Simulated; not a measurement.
# Charge state 0 of K_Li in LiF (Fm-3m)

One charge state (0) of a substitutional impurity in LiF (Fm-3m), run in a cell of 54 host atoms with 1 Li taken out and 1 K put in.

Method: plane-wave PAW DFT, PBEsol; relaxation and single points of a defect supercell.

**1. Starting point**

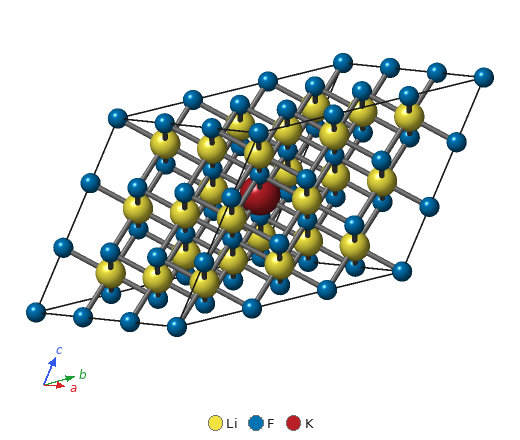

The cell as given, slightly off an axis (lithium yellow, fluorine blue, potassium red). Bonds to atoms that aren't drawn are left out. Some periodic images of atoms are drawn too.

The cell holds 54 atoms: 26 Li, 27 F and 1 K. Cell: a = 8.499 Å, b = 8.499 Å, c = 8.499 Å, α = 60.0°, β = 60.0°, γ = 60.0°. It derives from LiF (space group Fm-3m). Nearest the centre at fractional (0.667, 0.667, 0.333): K51 at 0.00 Å, F28 at 2.00 Å, F34 at 2.00 Å, F32 at 2.00 Å, F44 at 2.00 Å, F46 at 2.00 Å, F50 at 2.00 Å, Li13 at 2.83 Å.

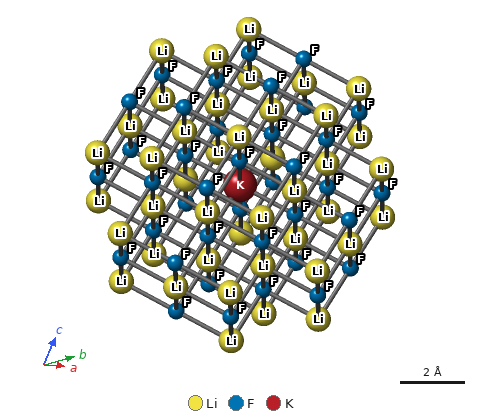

The atoms within 5 Å of the centre.

Coordinates:

```xyz
54
Lattice="0.0000 6.0099 6.0099 6.0099 0.0000 6.0099 6.0099 6.0099 0.0000" Properties=species:S:1:pos:R:3 pbc="T T T"
Li    0.0000    0.0000    0.0000
F     2.0033    2.0033    2.0033
Li    2.0033    2.0033    0.0000
F     4.0066    4.0066    2.0033
Li    4.0066    4.0066    0.0000
F     6.0099    6.0099    2.0033
Li    2.0033    0.0000    2.0033
F     4.0066    2.0033    4.0066
Li    4.0066    2.0033    2.0033
F     6.0099    4.0066    4.0066
Li    6.0099    4.0066    2.0033
F     8.0132    6.0099    4.0066
Li    4.0066    0.0000    4.0066
F     6.0099    2.0033    6.0099
Li    6.0099    2.0033    4.0066
F     8.0132    4.0066    6.0099
Li    8.0132    4.0066    4.0066
F    10.0165    6.0099    6.0099
Li    0.0000    2.0033    2.0033
F     2.0033    4.0066    4.0066
Li    2.0033    4.0066    2.0033
F     4.0066    6.0099    4.0066
Li    4.0066    6.0099    2.0033
F     6.0099    8.0132    4.0066
Li    2.0033    2.0033    4.0066
F     4.0066    4.0066    6.0099
Li    4.0066    4.0066    4.0066
F     6.0099    6.0099    6.0099
Li    6.0099    6.0099    4.0066
F     8.0132    8.0132    6.0099
Li    4.0066    2.0033    6.0099
F     6.0099    4.0066    8.0132
Li    6.0099    4.0066    6.0099
F     8.0132    6.0099    8.0132
Li    8.0132    6.0099    6.0099
F    10.0165    8.0132    8.0132
Li    0.0000    4.0066    4.0066
F     2.0033    6.0099    6.0099
Li    2.0033    6.0099    4.0066
F     4.0066    8.0132    6.0099
Li    4.0066    8.0132    4.0066
F     6.0099   10.0165    6.0099
Li    2.0033    4.0066    6.0099
F     4.0066    6.0099    8.0132
Li    4.0066    6.0099    6.0099
F     6.0099    8.0132    8.0132
Li    6.0099    8.0132    6.0099
F     8.0132   10.0165    8.0132
Li    4.0066    4.0066    8.0132
F     6.0099    6.0099   10.0165
K     6.0099    6.0099    8.0132
F     8.0132    8.0132   10.0165
Li    8.0132    8.0132    8.0132
F    10.0165   10.0165   10.0165
```

The host's dielectric constants go in as inputs: 2.09 for the electrons alone, 9.46 with the ions, from a response run on this crystal (DFPT, PBEsol) at that run's own cell.

The cell's shortest repeat is 8.5 Å.

**2. Relaxing the atoms, PBEsol**

Each atom starts 0.05 Å or so off its site in a random direction: a symmetric start keeps its symmetry, and would miss off-centre moves and Jahn–Teller distortions. Forces are taken at one point at (¼, ¼, ¼).

Contents of q0.relax/input.yaml:

```yaml
crystal:
  lattice:
    - [0.0, 2.00329385, 2.00329385]
    - [2.00329385, 0.0, 2.00329385]
    - [2.00329385, 2.00329385, 0.0]
  atoms:
    - { symbol: Li, position: [0.0, 0.0, 0.0] }
    - { symbol: F, position: [0.5, 0.5, 0.5] }
  supercell: [3, 3, 3]
  defects: [{ substitution: { at: 50, symbol: K } }]
basis:
  ecutwfc: 420
  xc_grid: 2
hamiltonian:
  xc: pbesol
  pseudopotentials: { kind: paw, paw: { folder: soft_1 }, xc_functional: pbe }
kpoints:
  mp_grid: { grid: [1, 1, 1], shift: [0.25, 0.25, 0.25] }
scf:
  occupations: { method: fixed }
  max_iter: 60
output:
  forces: true
  charged_corrections: { epsilon: 2.09, static_epsilon: 9.46 }
relax:
  f_tol: 0.02
  max_steps: 80
  random_displacement: { amplitude: 0.05, seed: 445 }
checkpoint:
  write: "../q0.relax.run"
  compress: false
  write_wavefunctions: true
  write_every: 100000
```

On the command line:

```bash
dft run input.yaml --threads 4 --pin off --max-ram 7536MiB --backend cpu --events-out ev --progress --plain --runs-dir out
```

Numbers of over 12 decimals in the logs are rounded to 6 here.

Output:

```text
[... repeated set-up lines and file paths are left out, and long positions are rounded to six places ...]
Engine: dft, aarch64-unknown-linux-gnu
Pseudopotentials: kind: paw
Pseudopotential: Li, paw, valence charge 3, recommended cutoff 420 eV (normal), soft_1/Li.paw
Pseudopotential: F, paw, valence charge 7, recommended cutoff 420 eV (normal), soft_1/F.paw
Pseudopotential: K, paw, valence charge 9, recommended cutoff 420 eV (normal), soft_1/K.paw
Functional definition: PBEsol
  exchange = pbesol_x
  correlation = pbesol_c
Crystal: 54 atoms, lattice volume = 434.138 Å³
Basis set: ecut = 420 eV, 8441 PW (Γ), exchange–correlation on 120×120×120 points (8 copies of the dense FFT grid, shifted against one another)
Bands: 192, of which v1, the nominal top of the filled ones, is band 138 counted from 1 (137 counted from 0)
Symmetry: 1 space group operations
k-points: 1
Non-local potential: Li, projectors of the file, l = 0: 3, l = 1: 2, l = 2: 1
Non-local potential: F, projectors of the file, l = 0: 2, l = 1: 2, l = 2: 1
Non-local potential: K, projectors of the file, l = 0: 3, l = 1: 2, l = 2: 2
PAW form: soft (Blöchl's): semilocal exchange-correlation on the pseudo side does not see the compensation charge
PAW frozen core: F, regenerated for the run's functional, and the local potential with it (the file was generated under x = pbe(κ = 0.804, μ = 0.219515), c = pbe(β = 0.066725))
PAW frozen core: K, regenerated for the run's functional, and the local potential with it (the file was generated under x = pbe(κ = 0.804, μ = 0.219515), c = pbe(β = 0.066725))
PAW one-centre angular grid: Li, 110 points (default); XC on 64 Gauss nodes
PAW one-centre angular grid: F, 110 points (default); XC on 64 Gauss nodes
PAW one-centre angular grid: K, 110 points (default); XC on 64 Gauss nodes
Initial density: superposition of atomic densities (chi_scale 0.1, normalization cell, long waves kept (reshape's long-wave potential 0.18 eV rms))
Initial wavefunctions: pseudopotential atomic-orbital guess
Functional: x = pbesol(κ = 0.804, μ = 0.123457), c = pbesol(β = 0.046)
SCF iter   1: F=—  HF=-28487.398145 eV  |F-HF|=—  |Δ(HF+E_count)|=         —  Δρ=7.62e-2  dr2=2.40e1  ethr=3.10e-3  ⟨swp⟩=5.0  Hψ=617  notcnv=0  defer=50
preconditioner: auto → Resta (q_TF=auto, 2.530 Å⁻¹)  ε∞=2.8  [insulator: Δε(μ)=7.465 eV  Ē_g=19.582 eV  n_scr=112 (ndim 8)  ℏωp=26.6 eV  f_vac=0.000  ε∞_Penn≈2.8]
SCF iter   2: F=—  HF=-28483.430474 eV  |F-HF|=—  |Δ(HF+E_count)|=    3.97e0  Δρ=3.65e-2  dr2=4.98e0  ethr=3.10e-3  ⟨swp⟩=3.0  Hψ=322  notcnv=0  defer=52
SCF iter   3: F=—  HF=-28483.213078 eV  |F-HF|=—  |Δ(HF+E_count)|=   2.17e-1  Δρ=1.48e-2  dr2=7.32e-1  ethr=1.81e-3  ⟨swp⟩=2.0  Hψ=321  notcnv=0  defer=48
SCF iter   4: F=—  HF=-28483.142325 eV  |F-HF|=—  |Δ(HF+E_count)|=   7.08e-2  Δρ=3.62e-3  dr2=5.06e-2  ethr=2.65e-4  ⟨swp⟩=3.0  Hψ=315  notcnv=0  defer=52
SCF iter   5: F=—  HF=-28483.150993 eV  |F-HF|=—  |Δ(HF+E_count)|=   8.67e-3  Δρ=7.50e-4  dr2=1.65e-3  ethr=1.83e-5  ⟨swp⟩=3.0  Hψ=262  notcnv=0  defer=52
SCF iter   6: F=—  HF=-28483.152294 eV  |F-HF|=—  |Δ(HF+E_count)|=   1.30e-3  Δρ=5.34e-4  dr2=6.89e-4  ethr=5.99e-7  ⟨swp⟩=2.0  Hψ=306  notcnv=0  defer=52
SCF iter   7: F=—  HF=-28483.152118 eV  |F-HF|=—  |Δ(HF+E_count)|=   1.76e-4  Δρ=9.58e-5  dr2=2.67e-5  ethr=2.50e-7  ⟨swp⟩=2.0  Hψ=254  notcnv=0  defer=52
SCF iter   8: F=-28483.152121 eV  HF=-28483.152120 eV  |F-HF|=3.38e-7  |Δ(HF+E_count)|=   2.01e-6  Δρ=1.73e-5  dr2=1.23e-6  ethr=3.62e-9  ⟨swp⟩=4.0  Hψ=473  notcnv=0
SCF 1 converged in 8 iterations: F = -28483.152121 eV  dr2 = 1.23e-6
  greatest PAW one-centre occupation: 1.000 electrons in one spin orbital (limit 2), on the Li atom at site 8 (counted from 0), in its partial waves of l = 0
relax step   1: F+E_penalty+E_count = -28483.15212078 eV  Δ(F+E_penalty+E_count) = +0.000e0 eV  max|allowed force component| = 5.856e0 eV/Å  Δτ_max = 0.0000 Å  (8 SCF iters, dr2 threshold 1.00e-5 eV, accepted)
[... the SCF cycles and remarks between the steps are left out from here to the last step ...]
relax step   2: F+E_penalty+E_count = -28486.25211920 eV  Δ(F+E_penalty+E_count) = -3.100e0 eV  max|allowed force component| = 1.816e0 eV/Å  Δτ_max = 0.1786 Å  (6 SCF iters, dr2 threshold 1.00e-4 eV, accepted)
relax step   3: F+E_penalty+E_count = -28486.83246623 eV  Δ(F+E_penalty+E_count) = -5.803e-1 eV  max|allowed force component| = 1.836e-1 eV/Å  Δτ_max = 0.1378 Å  (6 SCF iters, dr2 threshold 1.00e-4 eV, accepted)
relax step   4: F+E_penalty+E_count = -28486.88580785 eV  Δ(F+E_penalty+E_count) = -5.334e-2 eV  max|allowed force component| = 9.860e-2 eV/Å  Δτ_max = 0.0480 Å  (6 SCF iters, dr2 threshold 2.11e-6 eV, accepted)
relax step   5: F+E_penalty+E_count = -28486.89133096 eV  Δ(F+E_penalty+E_count) = -5.523e-3 eV  max|allowed force component| = 2.268e-3 eV/Å  Δτ_max = 0.0098 Å  (5 SCF iters, dr2 threshold 6.08e-7 eV, accepted)
iter 1 solved again at ethr=1.32e-10 eV; its pass at ethr=3.10e-3 eV (dr2=3.65e-7 eV) is discarded
SCF iter   1: F=—  HF=-28486.891574 eV  |F-HF|=—  |Δ(HF+E_count)|=         —  Δρ=1.18e-5  dr2=3.66e-7  ethr=1.32e-10  ⟨swp⟩=1.0  Hψ=446  notcnv=0  defer=45
SCF iter   2: F=—  HF=-28486.891331 eV  |F-HF|=—  |Δ(HF+E_count)|=   2.43e-4  Δρ=6.52e-6  dr2=1.48e-7  ethr=1.32e-10  ⟨swp⟩=2.0  Hψ=285  notcnv=0  defer=45
SCF iter   3: F=-28486.891331 eV  HF=-28486.891331 eV  |F-HF|=3.92e-8  |Δ(HF+E_count)|=   1.24e-7  Δρ=5.16e-6  dr2=6.55e-8  ethr=3.62e-11  ⟨swp⟩=3.0  Hψ=472  notcnv=0
SCF 6 converged in 3 iterations: F = -28486.891331 eV  dr2 = 6.55e-8
relax step   6: F+E_penalty+E_count = -28486.89133098 eV  Δ(F+E_penalty+E_count) = -1.769e-8 eV  max|allowed force component| = 2.199e-3 eV/Å  Δτ_max = 0.0000 Å  (3 SCF iters, accepted)
NSCF: frozen V_eff on 1 k-points
the band table was solved once a step of the walk had ended and its energy, with any forces and stress, was formed, with the checks that follow a solve (920 applications of the Hamiltonian). They found nothing against the state; [...]
SCF converged after 3 iterations
Free energy (F): -28486.891331 eV
Harris-Foulkes:  -28486.891331 eV  (|F-HF|=3.92e-8)
Internal energy: -28486.891331 eV  (E = F + TS)
E sigma→0 (E₀):  -28486.891331 eV
Fermi energy:    1.561202 eV
--- Per-component energies (eV) ---
  E_band       = -3034.883649
  E_kinetic    = 6080.226647
  E_local      = -17604.627111  (includes V_loc(G=0)·N_el)
  E_nonlocal   = 1876.861218
  E_hartree    = 6098.534261
  E_xc         = -2448.003994
  E_vxc        = -3154.275701  (∫ρ·V_xc dr)
  E_paw        = -6706.834871  (= ΣΔE_a)
  E_vpaw       = -2430.156660  (= ΣTr[D̂ρ^β])
  E_aug_tail   = 0.026260  (compensation charges beyond the density's cutoff)
  E_ewald      = -15784.327578
  E_core_change = 1.253837  (= ΣΔE_core)
  E_smearing   = -0.000000  (= −TS)
  E_closure    = 0.000000  (closes the sum)
  Σ components = -28486.891331   (vs F -28486.891331, Δ=0.00e0)
--- Forces (eV/Å), atoms counted from 1 ---
  atom   1  Li     0.00024813     0.00009681    -0.00002084
  atom   2  F     -0.00030875     0.00037570    -0.00031290
  [... 25 atoms left out ...]
  atom  28  F     -0.00160765    -0.00063262    -0.00178456
  [... 3 atoms left out ...]
  atom  32  F     -0.00105322    -0.00154665     0.00035647
  [... 1 atom left out ...]
  atom  34  F      0.00215182    -0.00095952    -0.00112573
  atom  35  Li     0.00214505    -0.00010720    -0.00122705
  [... 8 atoms left out ...]
  atom  44  F     -0.00183099    -0.00088457     0.00028102
  [... 1 atom left out ...]
  atom  46  F     -0.00061288     0.00182916    -0.00051142
  atom  47  Li     0.00065170     0.00188042    -0.00179558
  [... 2 atoms left out ...]
  atom  50  F     -0.00010693    -0.00107327     0.00207874
  atom  51  K      0.00022450     0.00031362     0.00001718
  [... 1 atom left out ...]
  atom  53  Li     0.00181538     0.00204003     0.00036343
  [... 1 atom left out ...]
  max |Σ_I F_I| component: 9.31e-6 eV/Å
--- Band table (eV) ---
  k-point 0: bands = ["-38.8211", "-38.7996", "-38.7914", "-38.7913", [... 184 left out ...] "18.7521", "18.8198", "18.9207", "18.9210"]
--- Relaxed structure (6 steps of the walk, 6 accepted, 0 SCFs on fresh bases) ---
  F+E_penalty+E_count = -28486.89133098 eV   max|allowed force component| = 2.199e-3 eV/Å
  atoms:
    - { symbol: Li, position: [0.004686, 0.004872, -0.004919] }
    - { symbol: F, position: [0.166881, 0.167108, 0.166370] }
    [... 25 atoms left out ...]
    - { symbol: F, position: [0.478220, 0.478498, 0.521675] }
    [... 3 atoms left out ...]
    - { symbol: F, position: [0.478181, 0.855894, 0.144239] }
    [... 1 atom left out ...]
    - { symbol: F, position: [0.478307, 0.855705, 0.521437] }
    - { symbol: Li, position: [0.325497, 0.667036, 0.674255] }
    [... 8 atoms left out ...]
    - { symbol: F, position: [0.855672, 0.478394, 0.144232] }
    [... 1 atom left out ...]
    - { symbol: F, position: [0.855498, 0.478449, 0.521451] }
    - { symbol: Li, position: [0.666885, 0.325692, 0.674222] }
    [... 2 atoms left out ...]
    - { symbol: F, position: [0.855559, 0.855676, 0.144183] }
    - { symbol: K, position: [0.666885, 0.667085, 0.332767] }
    [... 1 atom left out ...]
    - { symbol: Li, position: [0.666867, 0.667078, 0.674157] }
    [... 1 atom left out ...]
```

It took 20 s on 4 threads of Arm Neoverse V1, shared host; peak memory 0.81 GiB.

The steps of the relaxation:

| step | energy less that of the first step (eV) | largest force component (eV/Å) |
| --- | --- | --- |
| 1 | 0.0000 | 5.8564 |
| 2 | -3.1000 | 1.8162 |
| 3 | -3.6803 | 0.1836 |
| 4 | -3.7337 | 0.0986 |
| 5 | -3.7392 | 0.0023 |
| 6 | -3.7392 | 0.0022 |

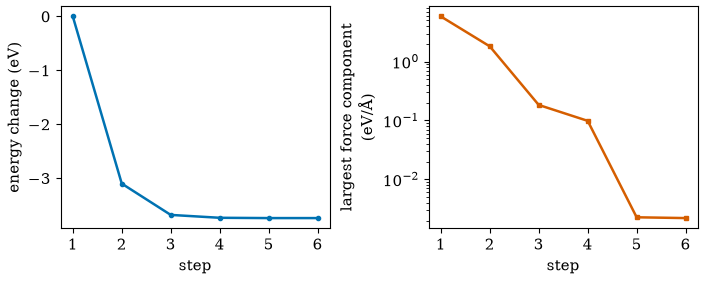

Energy and largest force along the relaxation.

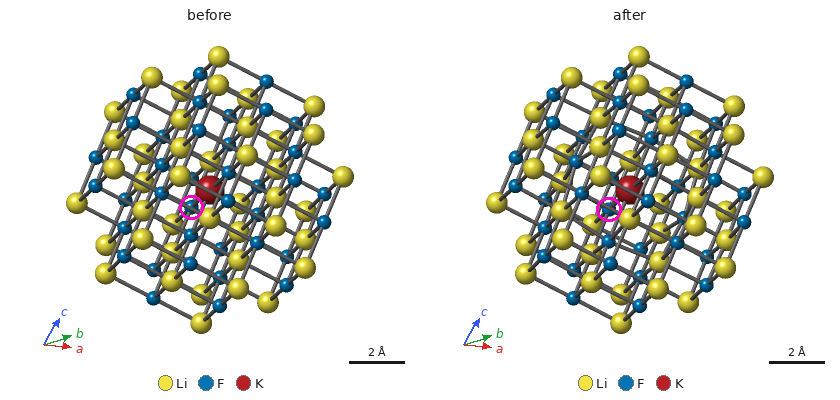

Before and after: the atoms that start within 5 Å of the centre. F32, which moves most, is ringed if it is among them.

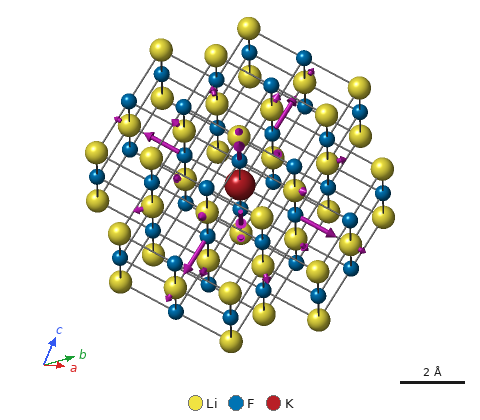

Displacements in the relaxation from the typed sites near the centre, exaggerated, the mean shift taken out; the longest in the cell stands for 0.26 Å.

The atoms that moved most (Å, from the sites as typed, ahead of the random displacement, the mean shift of all atoms taken out):

```
atom      dx      dy      dz  length
 F32   0.001  -0.264   0.000   0.264
 F44  -0.264   0.001   0.000   0.264
 F28   0.002   0.001  -0.264   0.264
 F50   0.000   0.000   0.264   0.264
 F46   0.000   0.264   0.000   0.264
 F34   0.264   0.000   0.000   0.264
Li37   0.000  -0.049   0.049   0.069
Li13  -0.049   0.000   0.049   0.069
```

The largest force component ends at 0.0022 eV/Å, within the tolerance of 0.02 eV/Å. The energy fell by 3.74 eV, counted from the randomly displaced start.

Neighbours of K51 at the end:

```csv
atom,distance (Å)
F44,2.267
F32,2.267
F28,2.267
F50,2.267
F34,2.267
F46,2.268
Li33,2.901
Li49,2.901
Li45,2.901
Li39,2.901
Li53,2.901
Li15,2.901
Li21,2.902
Li13,2.902
Li47,2.902
Li37,2.902
```

(Part 1 of 2 ends here.)

[Logs are printed without paths, hosts, clocks, repeated set-up lines and the standing remarks that a program may print on its own settings, such as how far it seeks lower states.]

[Hosts, paths, dates, database ids (printed as entryN), source tags and the programs' standing remarks are cut or masked in the printed files.]

[A defect's name tells the site on which it was built; relaxed atoms can leave that site.]

[For some hosts the program warned that the k-mesh of the response run may be too coarse for force constants and the static dielectric constant; such warnings are not shown here.]
